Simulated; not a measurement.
# In(001) seen layer by layer

A film of In (space group I4/mmm) with (001) faces, 8 atomic planes thick (a = 3.251 Å in the plane). The left map weighs each state by its share in the outer layers of one face and the vacuum above them, the right one by its share in a slice in the middle. Computed with PBEsol (a plane-wave cutoff of 420 eV and 12 × 12 × 1 k-points). Zero is the Fermi level.

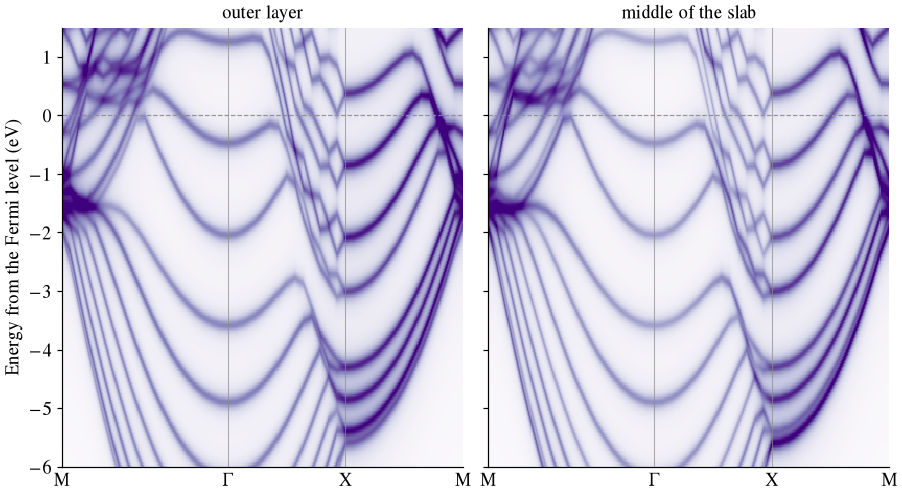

Some levels at the labelled points lean to the surface, such as the one at −1.11 eV at M with 80 % in the outer regions and 13 % in the middle one.

| point | energy (eV) | weight in the two outer regions (%) | weight in the middle region (%) |
| --- | --- | --- | --- |
| M | −1.11 | 80 | 13 |

In a film of 8 planes a surface state's tails reach the middle, and a standing wave with a node there has little weight in it, so the two are hard to tell apart. For comparison, half of all levels shown have more than 54 % of their weight in the outer regions and more than 35 % in the middle one.

Bulk bands come out as bundles of lines, one for each standing wave across the film, where a thick crystal would show a filled area. For this picture levels are drawn 180 meV wide (full width at half height), and joined by number between the computed points, so a crossing can look like a narrow gap; dark means much weight. Each panel has its own colour scale. Spin–orbit coupling is left out; with In it would split and shift some states.

Cost of the run (SCF, states at listed k-points, fields at the nuclei and DOS, PBEsol, In, 8 atoms, k-mesh 12×12×1, cutoff 420 eV): 20 s of wall time on 4 threads of Arm Neoverse V2, shared host.
